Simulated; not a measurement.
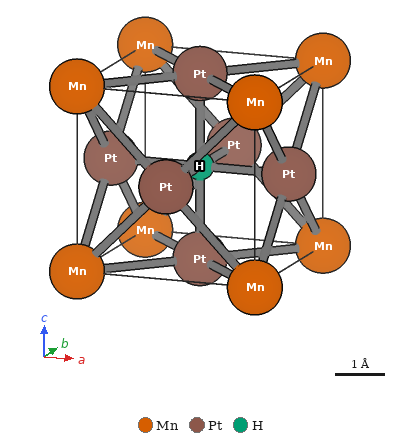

The starting structure (ball-and-stick view of the cell of the calculation, seen slightly off an axis).

Run report: MnPt3H, geometry relaxation (part 1 of 2)

- system: MnPt3H (Pm-3m, 5 atoms in the cell)
- method: DFT PBE, scalar-relativistic, plane waves, PAW, spin-polarised

The structure derives from an entry of the Crystallography Open Database. It belongs to a series of runs on one base structure; here: 1 H put on empty site 1 of 1 host cells, relaxed.

Input
```yaml
crystal:
  lattice:
    - [3.9279741669, 0.0, 0.0]
    - [0.0, 3.9279741669, 0.0]
    - [0.0, 0.0, 3.9279741669]
  atoms:
    - { symbol: Mn, position: [1.0, 0.0, 1.0], spin: 4.36 }
    - { symbol: Pt, position: [0.0, 0.5, 0.5], spin: 0.2 }
    - { symbol: Pt, position: [0.5, 1.0, 0.5], spin: 0.2 }
    - { symbol: Pt, position: [0.5, 0.5, 1.0], spin: 0.2 }
    - { symbol: H, position: [0.5, 0.5, 0.5] }
basis:
  ecutwfc: 420
kpoints:
  mp_grid: { grid: [6, 6, 6] }
hamiltonian:
  xc: pbe
scf:
  occupations: { method: gaussian, width: 0.1 }
output:
  forces: true
  stress: true
  eigenvalues: true
  populations: true
magnetization:
  spin_polarized: true
relax:
  adjacent_minimum: "off"
  f_tol: 0.0325
  max_steps: 70
  cell: { stress_tol: 0.24 }
```

Machine: 2 threads of Intel Xeon @ 2.90GHz (Ice Lake), 16 GiB of memory available, shared host.

Run as:
```bash
dft run input.yaml --threads 2 --pin off --max-ram 5120MiB --backend cpu --events-out ev --progress --plain --runs-dir out
```

Log
```
Engine: dft, x86_64-unknown-linux-gnu
Pseudopotentials: kind: paw
Pseudopotential: Mn, paw, valence charge 15, recommended cutoff 420 eV (normal), Mn.paw
Pseudopotential: Pt, paw, valence charge 18, recommended cutoff 420 eV (normal), Pt.paw
Pseudopotential: H, paw, valence charge 1, recommended cutoff 420 eV (normal), H.paw
Functional definition: PBE
  parameter kappa = 0.804
  parameter beta = 0.06672455060314922
  exchange = pbe_x(kappa = kappa, mu = beta*pi^2/3)
  correlation = pbe_c(beta = beta)
Crystal: 5 atoms, lattice volume = 60.605 Å³
Basis set: ecut = 420 eV, 1213 PW (Γ), exchange–correlation on 54×54×54 points (8 copies of the dense FFT grid, shifted against one another)
Bands: 45, of which v1, the nominal top of the filled ones, is band 35 counted from 1 (34 counted from 0)
Symmetry: 48 space group operations
Space group: Pm-3m (ITA 221), of the structure as read, at distance tolerance 3.9e-5 Å
Magnetic group: BNS 221.92 (UNI 1594), of the structure as read, at distance tolerance 3.9e-5 Å
k-points: 20 of 216
Non-local potential: Mn, projectors of the file, l = 0: 3, l = 1: 2, l = 2: 3, l = 3: 1
Non-local potential: Pt, projectors of the file, l = 0: 3, l = 1: 2, l = 2: 2, l = 3: 1
Non-local potential: H, projectors of the file, l = 0: 2, l = 1: 1
PAW form: soft (Blöchl's): semilocal exchange-correlation on the pseudo side does not see the compensation charge
PAW one-centre angular grid: Mn, 590 points (default); XC on 64 Gauss nodes
PAW one-centre angular grid: Pt, 590 points (default); XC on 64 Gauss nodes
PAW one-centre angular grid: H, 110 points (default); XC on 64 Gauss nodes
Initial density: superposition of atomic densities (chi_scale 0.1, normalization cell, long waves kept (reshape's long-wave potential 0.00 eV rms))
Starting moments: Σ|m| = 4.96 μB on 4 of 5 sites
Initial wavefunctions: pseudopotential atomic-orbital guess
Functional: x = pbe(κ = 0.804, μ = 0.2195149727645171), c = pbe(β = 0.06672455060314922)
SCF iter   1: F=—  HF=-41486.229429 eV  |F-HF|=—  |Δ(HF+E_count)|=         —  Δρ=7.44e-2 (↑7.44e-2 ↓7.43e-2)  dr2=1.87e1  dr2_m=4.85e-2  M=4.631 μB ∫|m|=4.671 μB  β_m=0.30  ethr=3.10e-3  ⟨swp⟩=5.5  Hψ=5786  notcnv=0  defer=4
Mixer restart at iter 1: flushing history
preconditioner: auto → Kerker (q_TF=auto, 2.795 Å⁻¹)  [metal: Δε(μ)=0.015 eV  Ē_g=9.001 eV  σ=0.100 eV  W_gap=0.08  n_scr=26 (ndim 8)  ℏωp=29.4 eV  f_vac=0.000  D(μ)=3.09/eV (n_scr^D=26)]
spin=Collinear: Kerker preconditioning applied to the charge; magnetization (m = ρ↑ − ρ↓) channel mixes plain (no charge-response kernel on spin).
SCF iter   2: F=—  HF=-41485.561557 eV  |F-HF|=—  |Δ(HF+E_count)|=   6.68e-1  Δρ=4.79e-2 (↑4.01e-2 ↓4.79e-2)  dr2=7.80e0  dr2_m=1.26e-2  M=4.657 μB ∫|m|=4.720 μB  β_m=0.50  ethr=3.10e-3  ⟨swp⟩=2.5  Hψ=3258  notcnv=0  defer=128
SCF iter   3: F=—  HF=-41484.424814 eV  |F-HF|=—  |Δ(HF+E_count)|=    1.14e0  Δρ=1.33e-2 (↑1.06e-2 ↓1.33e-2)  dr2=6.50e-1  dr2_m=8.94e-3  M=4.643 μB ∫|m|=4.769 μB  β_m=0.59  ethr=3.10e-3  ⟨swp⟩=2.6  Hψ=3074  notcnv=0  defer=134
SCF iter   4: F=—  HF=-41484.267358 eV  |F-HF|=—  |Δ(HF+E_count)|=   1.57e-1  Δρ=1.05e-2 (↑1.05e-2 ↓6.97e-3)  dr2=1.14e-1  dr2_m=3.16e-3  M=4.591 μB ∫|m|=4.760 μB  β_m=0.77  ethr=9.28e-4  ⟨swp⟩=2.3  Hψ=2500  notcnv=0  defer=121
SCF iter   5: F=—  HF=-41484.367701 eV  |F-HF|=—  |Δ(HF+E_count)|=         —  Δρ=4.72e-3 (↑1.30e-3 ↓4.72e-3)  dr2=1.58e-2  dr2_m=2.69e-3  M=4.543 μB ∫|m|=4.727 μB  β_m=0.77  ethr=1.63e-4  ⟨swp⟩=2.0  Hψ=2982  notcnv=0  defer=121
Mixer restart at iter 5: flushing history
SCF iter   6: F=—  HF=-41484.376150 eV  |F-HF|=—  |Δ(HF+E_count)|=   8.45e-3  Δρ=2.52e-3 (↑2.52e-3 ↓1.88e-3)  dr2=1.12e-3  dr2_m=2.26e-3  M=4.550 μB ∫|m|=4.734 μB  β_m=0.89  ethr=2.26e-5  ⟨swp⟩=2.0  Hψ=3264  notcnv=0  defer=121
SCF iter   7: F=—  HF=-41484.375530 eV  |F-HF|=—  |Δ(HF+E_count)|=   6.20e-4  Δρ=1.00e-3 (↑1.00e-3 ↓8.94e-4)  dr2=2.27e-3  dr2_m=5.48e-5  M=4.534 μB ∫|m|=4.719 μB  β_m=0.84  ethr=1.60e-6  ⟨swp⟩=2.0  Hψ=3166  notcnv=0  defer=121
SCF iter   8: F=—  HF=-41484.375047 eV  |F-HF|=—  |Δ(HF+E_count)|=   4.83e-4  Δρ=4.27e-4 (↑4.27e-4 ↓3.41e-4)  dr2=1.88e-4  dr2_m=7.74e-6  M=4.543 μB ∫|m|=4.727 μB  β_m=0.92  ethr=1.60e-6  ⟨swp⟩=2.0  Hψ=3184  notcnv=0  defer=121
SCF iter   9: F=—  HF=-41484.375183 eV  |F-HF|=—  |Δ(HF+E_count)|=   1.36e-4  Δρ=2.25e-4 (↑2.25e-4 ↓1.20e-4)  dr2=5.15e-5  dr2_m=2.50e-6  M=4.545 μB ∫|m|=4.728 μB  β_m=0.96  ethr=2.68e-7  ⟨swp⟩=2.1  Hψ=2646  notcnv=0  defer=121
SCF iter  10: F=—  HF=-41484.375182 eV  |F-HF|=—  |Δ(HF+E_count)|=   7.14e-7  Δρ=1.44e-5 (↑1.39e-5 ↓1.44e-5)  dr2=5.46e-7  dr2_m=8.02e-9  M=4.543 μB ∫|m|=4.727 μB  β_m=0.98  ethr=7.35e-8  ⟨swp⟩=2.0  Hψ=2529  notcnv=0  defer=121
SCF iter  11: F=—  HF=-41484.375182 eV  |F-HF|=—  |Δ(HF+E_count)|=   6.26e-8  Δρ=7.02e-6 (↑7.02e-6 ↓3.69e-6)  dr2=5.67e-8  dr2_m=4.71e-9  M=4.543 μB ∫|m|=4.727 μB  β_m=0.99  ethr=7.80e-10  ⟨swp⟩=2.0  Hψ=2085  notcnv=0  defer=121
SCF iter  12: F=-41484.375182 eV  HF=-41484.375182 eV  |F-HF|=2.01e-9  |Δ(HF+E_count)|=   1.26e-8  Δρ=1.63e-6 (↑1.63e-6 ↓9.93e-7)  dr2=3.54e-9  dr2_m=9.63e-11  M=4.543 μB ∫|m|=4.727 μB  ethr=8.10e-11  ⟨swp⟩=7.6  Hψ=7204  notcnv=0
SCF 1 converged in 12 iterations: F = -41484.375182 eV  dr2 = 3.54e-9
  greatest PAW one-centre occupation: 1.002 electrons in one spin orbital (limit 2), on the Mn atom at site 0 (counted from 0), in its partial waves of l = 1
relax step   1: F+E_penalty+E_count = -41484.37518180 eV  Δ(F+E_penalty+E_count) = +0.000e0 eV  max|allowed force component| = 4.798e-29 eV/Å  Δτ_max = 0.0000 Å  P = +14.420 GPa  Ω = 60.605 Å³  (12 SCF iters, dr2 threshold 1.00e-7 eV, accepted)
Crystal: 5 atoms, lattice volume = 69.070 Å³
Basis set: ecut = 420 eV, 1357 PW (Γ), exchange–correlation on 54×54×54 points (8 copies of the dense FFT grid, shifted against one another)
Initial density: handed on by an earlier stage of this run
Starting moments: Σ|m| = 4.96 μB on 4 of 5 sites; this step starts from the density that it was given
Initial wavefunctions: those handed on with the density
iter 1 solved again at ethr=8.20e-4 eV; its pass at ethr=3.10e-3 eV (dr2=5.74e-1 eV) is discarded
SCF iter   1: F=—  HF=-41484.446898 eV  |F-HF|=—  |Δ(HF+E_count)|=         —  Δρ=1.73e-2 (↑8.49e-3 ↓1.73e-2)  dr2=5.76e-1  dr2_m=4.86e-2  M=4.643 μB ∫|m|=4.842 μB  β_m=0.30  ethr=8.20e-4  ⟨swp⟩=1.3  Hψ=9278  notcnv=0
preconditioner: auto → Kerker (q_TF=auto, 2.734 Å⁻¹)  [metal: Δε(μ)=0.047 eV  Ē_g=8.081 eV  σ=0.100 eV  W_gap=0.25  n_scr=26 (ndim 8)  ℏωp=27.5 eV  f_vac=0.000  D(μ)=3.02/eV (n_scr^D=26)]
spin=Collinear: Kerker preconditioning applied to the charge; magnetization (m = ρ↑ − ρ↓) channel mixes plain (no charge-response kernel on spin).
SCF iter   2: F=—  HF=-41484.419779 eV  |F-HF|=—  |Δ(HF+E_count)|=   2.71e-2  Δρ=1.22e-2 (↑7.59e-3 ↓1.22e-2)  dr2=2.93e-1  dr2_m=3.32e-2  M=4.669 μB ∫|m|=4.854 μB  β_m=0.65  ethr=8.20e-4  ⟨swp⟩=2.2  Hψ=2185  notcnv=0
SCF iter   3: F=—  HF=-41484.362912 eV  |F-HF|=—  |Δ(HF+E_count)|=   5.69e-2  Δρ=3.16e-3 (↑3.16e-3 ↓2.07e-3)  dr2=2.68e-2  dr2_m=7.47e-4  M=4.713 μB ∫|m|=4.863 μB  β_m=0.63  ethr=4.19e-4  ⟨swp⟩=2.4  Hψ=2907  notcnv=0  defer=27
SCF iter   4: F=—  HF=-41484.359093 eV  |F-HF|=—  |Δ(HF+E_count)|=   3.82e-3  Δρ=1.94e-3 (↑1.90e-3 ↓1.94e-3)  dr2=6.33e-3  dr2_m=3.23e-4  M=4.753 μB ∫|m|=4.896 μB  β_m=0.76  ethr=3.83e-5  ⟨swp⟩=2.0  Hψ=3084  notcnv=0  defer=59
SCF iter   5: F=—  HF=-41484.363644 eV  |F-HF|=—  |Δ(HF+E_count)|=   4.55e-3  Δρ=1.15e-3 (↑1.05e-3 ↓1.15e-3)  dr2=2.03e-3  dr2_m=1.05e-4  M=4.769 μB ∫|m|=4.911 μB  β_m=0.88  ethr=9.05e-6  ⟨swp⟩=2.3  Hψ=2919  notcnv=0  defer=38
SCF iter   6: F=—  HF=-41484.364709 eV  |F-HF|=—  |Δ(HF+E_count)|=   1.07e-3  Δρ=2.15e-4 (↑1.40e-4 ↓2.15e-4)  dr2=8.64e-5  dr2_m=4.42e-6  M=4.774 μB ∫|m|=4.917 μB  β_m=0.94  ethr=2.89e-6  ⟨swp⟩=2.0  Hψ=3006  notcnv=0  defer=27
SCF iter   7: F=—  HF=-41484.364735 eV  |F-HF|=—  |Δ(HF+E_count)|=   2.60e-5  Δρ=5.81e-5 (↑5.81e-5 ↓4.46e-5)  dr2=1.18e-5  dr2_m=1.64e-7  M=4.776 μB ∫|m|=4.919 μB  β_m=0.97  ethr=1.23e-7  ⟨swp⟩=2.3  Hψ=2978  notcnv=0  defer=28
SCF iter   8: F=—  HF=-41484.364733 eV  |F-HF|=—  |Δ(HF+E_count)|=   1.86e-6  Δρ=5.68e-6 (↑5.01e-6 ↓5.68e-6)  dr2=1.00e-7  dr2_m=3.92e-9  M=4.777 μB ∫|m|=4.920 μB  β_m=0.99  ethr=1.69e-8  ⟨swp⟩=2.2  Hψ=2671  notcnv=0  defer=28
SCF iter   9: F=-41484.364733 eV  HF=-41484.364733 eV  |F-HF|=3.96e-9  |Δ(HF+E_count)|=   8.16e-9  Δρ=1.85e-6 (↑1.35e-6 ↓1.85e-6)  dr2=7.00e-9  dr2_m=1.83e-10  M=4.777 μB ∫|m|=4.920 μB  ethr=1.43e-10  ⟨swp⟩=6.7  Hψ=7594  notcnv=0
SCF 2 converged in 9 iterations: F = -41484.364733 eV  dr2 = 7.00e-9
relax step   2: F+E_penalty+E_count = -41484.36473286 eV  Δ(F+E_penalty+E_count) = +1.045e-2 eV  max|allowed force component| = 3.261e-29 eV/Å  Δτ_max = 0.0000 Å  P = -11.259 GPa  Ω = 69.070 Å³  energy of the carried Pulay correction = -6.024e-3 eV  (9 SCF iters, dr2 threshold 5.00e-7 eV, rejected (line search))
Crystal: 5 atoms, lattice volume = 64.640 Å³
Basis set: ecut = 420 eV, 1237 PW (Γ), exchange–correlation on 54×54×54 points (8 copies of the dense FFT grid, shifted against one another)
iter 1 solved again at ethr=1.85e-4 eV; its pass at ethr=3.10e-3 eV (dr2=1.30e-1 eV) is discarded
SCF iter   1: F=—  HF=-41484.556711 eV  |F-HF|=—  |Δ(HF+E_count)|=         —  Δρ=8.57e-3 (↑4.06e-3 ↓8.57e-3)  dr2=1.30e-1  dr2_m=1.02e-2  M=4.722 μB ∫|m|=4.867 μB  β_m=0.30  ethr=1.85e-4  ⟨swp⟩=1.2  Hψ=7735  notcnv=0
preconditioner: auto → Kerker (q_TF=auto, 2.765 Å⁻¹)  [metal: Δε(μ)=0.017 eV  Ē_g=8.509 eV  σ=0.100 eV  W_gap=0.10  n_scr=26 (ndim 8)  ℏωp=28.5 eV  f_vac=0.000  D(μ)=3.91/eV (n_scr^D=32)]
spin=Collinear: Kerker preconditioning applied to the charge; magnetization (m = ρ↑ − ρ↓) channel mixes plain (no charge-response kernel on spin).
SCF iter   2: F=—  HF=-41484.549936 eV  |F-HF|=—  |Δ(HF+E_count)|=   6.77e-3  Δρ=5.92e-3 (↑3.58e-3 ↓5.92e-3)  dr2=6.48e-2  dr2_m=6.67e-3  M=4.711 μB ∫|m|=4.860 μB  β_m=0.64  ethr=1.85e-4  ⟨swp⟩=1.9  Hψ=2070  notcnv=0
SCF iter   3: F=—  HF=-41484.536553 eV  |F-HF|=—  |Δ(HF+E_count)|=   1.34e-2  Δρ=1.21e-3 (↑1.21e-3 ↓9.31e-4)  dr2=4.29e-3  dr2_m=8.06e-5  M=4.706 μB ∫|m|=4.860 μB  β_m=0.65  ethr=9.26e-5  ⟨swp⟩=2.0  Hψ=2783  notcnv=0
SCF iter   4: F=—  HF=-41484.536438 eV  |F-HF|=—  |Δ(HF+E_count)|=   1.16e-4  Δρ=9.24e-4 (↑8.75e-4 ↓9.24e-4)  dr2=1.26e-3  dr2_m=4.73e-5  M=4.692 μB ∫|m|=4.847 μB  β_m=0.75  ethr=6.13e-6  ⟨swp⟩=2.0  Hψ=2475  notcnv=0  defer=1
SCF iter   5: F=—  HF=-41484.537526 eV  |F-HF|=—  |Δ(HF+E_count)|=   1.09e-3  Δρ=3.56e-4 (↑1.94e-4 ↓3.56e-4)  dr2=9.69e-5  dr2_m=2.25e-5  M=4.690 μB ∫|m|=4.843 μB  β_m=0.88  ethr=1.80e-6  ⟨swp⟩=2.0  Hψ=2816  notcnv=0  defer=1
SCF iter   6: F=—  HF=-41484.537561 eV  |F-HF|=—  |Δ(HF+E_count)|=   3.49e-5  Δρ=1.13e-4 (↑1.13e-4 ↓5.00e-5)  dr2=1.11e-5  dr2_m=9.85e-7  M=4.690 μB ∫|m|=4.842 μB  β_m=0.94  ethr=1.38e-7  ⟨swp⟩=2.0  Hψ=3033  notcnv=0  defer=1
SCF iter   7: F=—  HF=-41484.537563 eV  |F-HF|=—  |Δ(HF+E_count)|=   1.66e-6  Δρ=5.44e-5 (↑5.44e-5 ↓3.32e-5)  dr2=4.79e-6  dr2_m=1.25e-7  M=4.690 μB ∫|m|=4.842 μB  β_m=0.97  ethr=1.59e-8  ⟨swp⟩=2.2  Hψ=2928  notcnv=0  defer=1
SCF iter   8: F=—  HF=-41484.537562 eV  |F-HF|=—  |Δ(HF+E_count)|=   3.34e-7  Δρ=5.60e-6 (↑5.60e-6 ↓4.61e-6)  dr2=4.65e-8  dr2_m=3.40e-9  M=4.689 μB ∫|m|=4.841 μB  β_m=0.98  ethr=6.84e-9  ⟨swp⟩=1.8  Hψ=2261  notcnv=0  defer=1
SCF iter   9: F=—  HF=-41484.537562 eV  |F-HF|=—  |Δ(HF+E_count)|=   3.17e-8  Δρ=3.60e-6 (↑3.60e-6 ↓1.37e-6)  dr2=1.31e-8  dr2_m=1.04e-9  M=4.689 μB ∫|m|=4.841 μB  β_m=0.99  ethr=6.65e-11  ⟨swp⟩=2.1  Hψ=2932  notcnv=0  defer=1
SCF iter  10: F=—  HF=-41484.537562 eV  |F-HF|=—  |Δ(HF+E_count)|=   1.39e-9  Δρ=3.13e-7 (↑2.27e-7 ↓3.13e-7)  dr2=2.17e-10  dr2_m=3.92e-12  M=4.689 μB ∫|m|=4.841 μB  β_m=1.00  ethr=1.86e-11  ⟨swp⟩=2.0  Hψ=2347  notcnv=0  defer=1
SCF iter  11: F=-41484.537562 eV  HF=-41484.537562 eV  |F-HF|=2.18e-11  |Δ(HF+E_count)|=  2.91e-11  Δρ=1.38e-7 (↑7.21e-8 ↓1.38e-7)  dr2=3.60e-11  dr2_m=2.52e-12  M=4.689 μB ∫|m|=4.841 μB  ethr=1.00e-12  ⟨swp⟩=4.0  Hψ=5798  notcnv=0
SCF 3 converged in 11 iterations: F = -41484.537562 eV  dr2 = 3.60e-11
relax step   3: F+E_penalty+E_count = -41484.53756229 eV  Δ(F+E_penalty+E_count) = -1.624e-1 eV  max|allowed force component| = 4.727e-29 eV/Å  Δτ_max = 0.0000 Å  P = -0.296 GPa  Ω = 64.640 Å³  energy of the carried Pulay correction = -2.972e-3 eV  (11 SCF iters, accepted)
Crystal: 5 atoms, lattice volume = 64.543 Å³
iter 1 solved again at ethr=4.07e-8 eV; its pass at ethr=3.10e-3 eV (dr2=2.85e-5 eV) is discarded
SCF iter   1: F=—  HF=-41484.537726 eV  |F-HF|=—  |Δ(HF+E_count)|=         —  Δρ=1.39e-4 (↑1.39e-4 ↓1.31e-4)  dr2=2.98e-5  dr2_m=5.97e-6  M=4.686 μB ∫|m|=4.839 μB  β_m=0.65  ethr=4.07e-8  ⟨swp⟩=2.0  Hψ=7251  notcnv=0
preconditioner: auto → none  [metal: Δε(μ)=0.032 eV  Ē_g=8.553 eV  σ=0.100 eV  W_gap=0.18  n_scr=6 (ndim 8)  ℏωp=28.5 eV  f_vac=0.000  D(μ)=3.77/eV (n_scr^D=32)]
SCF iter   2: F=—  HF=-41484.537722 eV  |F-HF|=—  |Δ(HF+E_count)|=   4.41e-6  Δρ=7.93e-5 (↑7.93e-5 ↓6.54e-5)  dr2=6.49e-6  dr2_m=1.37e-6  M=4.686 μB ∫|m|=4.839 μB  β_m=0.43  ethr=4.07e-8  ⟨swp⟩=2.0  Hψ=2802  notcnv=0
SCF iter   3: F=—  HF=-41484.537720 eV  |F-HF|=—  |Δ(HF+E_count)|=   1.58e-6  Δρ=3.88e-5 (↑2.65e-5 ↓3.88e-5)  dr2=4.69e-7  dr2_m=5.12e-7  M=4.686 μB ∫|m|=4.839 μB  β_m=0.55  ethr=9.27e-9  ⟨swp⟩=2.0  Hψ=2522  notcnv=0
SCF iter   4: F=—  HF=-41484.537722 eV  |F-HF|=—  |Δ(HF+E_count)|=   1.78e-6  Δρ=2.87e-5 (↑2.87e-5 ↓1.16e-5)  dr2=1.39e-7  dr2_m=2.25e-7  M=4.686 μB ∫|m|=4.839 μB  β_m=0.50  ethr=6.70e-10  ⟨swp⟩=2.0  Hψ=3051  notcnv=0
SCF iter   5: F=—  HF=-41484.537722 eV  |F-HF|=—  |Δ(HF+E_count)|=   2.59e-7  Δρ=6.18e-6 (↑5.27e-6 ↓6.18e-6)  dr2=3.19e-8  dr2_m=9.95e-9  M=4.686 μB ∫|m|=4.839 μB  β_m=0.75  ethr=1.99e-10  ⟨swp⟩=2.1  Hψ=3035  notcnv=0
SCF iter   6: F=-41484.537722 eV  HF=-41484.537722 eV  |F-HF|=5.61e-8  |Δ(HF+E_count)|=   3.06e-7  Δρ=4.93e-6 (↑4.93e-6 ↓4.82e-6)  dr2=6.33e-8  dr2_m=1.16e-9  M=4.686 μB ∫|m|=4.839 μB  ethr=4.55e-11  ⟨swp⟩=2.0  Hψ=5343  notcnv=0
SCF 4 converged in 6 iterations: F = -41484.537722 eV  dr2 = 6.33e-8
relax step   4: F+E_penalty+E_count = -41484.53772242 eV  Δ(F+E_penalty+E_count) = -1.601e-4 eV  max|allowed force component| = 1.682e-29 eV/Å  Δτ_max = 0.0000 Å  P = -0.007 GPa  Ω = 64.543 Å³  energy of the carried Pulay correction = -2.903e-3 eV  (6 SCF iters, dr2 threshold 2.20e-7 eV, accepted)
Initial wavefunctions: pseudopotential atomic-orbital guess (no wavefunctions were taken with the density)
iter 1 solved again at ethr=7.21e-8 eV; its pass at ethr=3.10e-3 eV (dr2=5.05e-5 eV) is discarded
```

The PBE cell relaxation behind this (5 atoms in its input) took 18 s on 2 threads of Intel Xeon Platinum 8375C (Ice Lake). The machine was shared with other jobs. The program was a development build.
